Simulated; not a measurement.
# Which axis? Three views of P

P, orthorhombic, space group Cmce (No. 64); a = 3.317 Å, b = 10.297 Å and c = 4.196 Å. The picture shows the structure after relaxing cell and atoms with PBEsol.

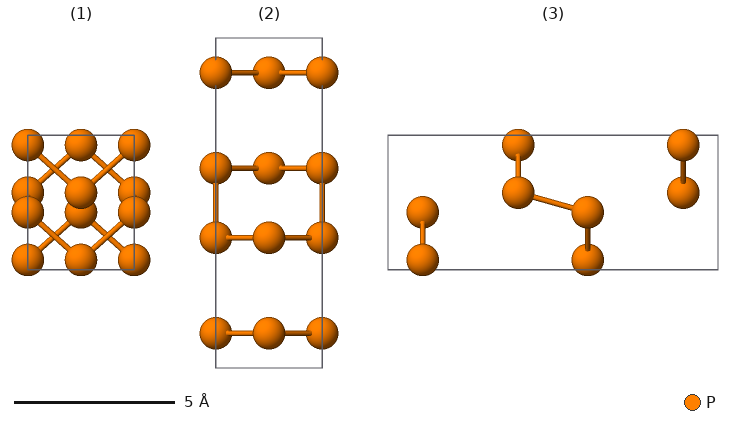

**Panel (1) looks down which axis?** Down b: its outline is spanned by a and c (3.32 by 4.20 Å), which the scale bar confirms.

**Panel (2) looks down which axis?** Down c: its outline is spanned by a and b (3.32 by 10.30 Å), which the scale bar confirms.

**Panel (3) looks down which axis?** Down a: its outline is spanned by b and c (10.30 by 4.20 Å), which the scale bar confirms.

Atoms that lie behind one another merge in such a view: the 12 balls drawn show at 8 places down a, 12 places down b and 12 places down c.

The relaxed cell's volume is 5.9 % smaller than the measured one.

Measured cost: 47 s on 3 threads of Intel Xeon at 2.80GHz (Skylake/Cascade Lake), shared host (cell relaxation, PBEsol, P, 4 atoms, k-mesh 10×10×8, cutoff 420 eV).
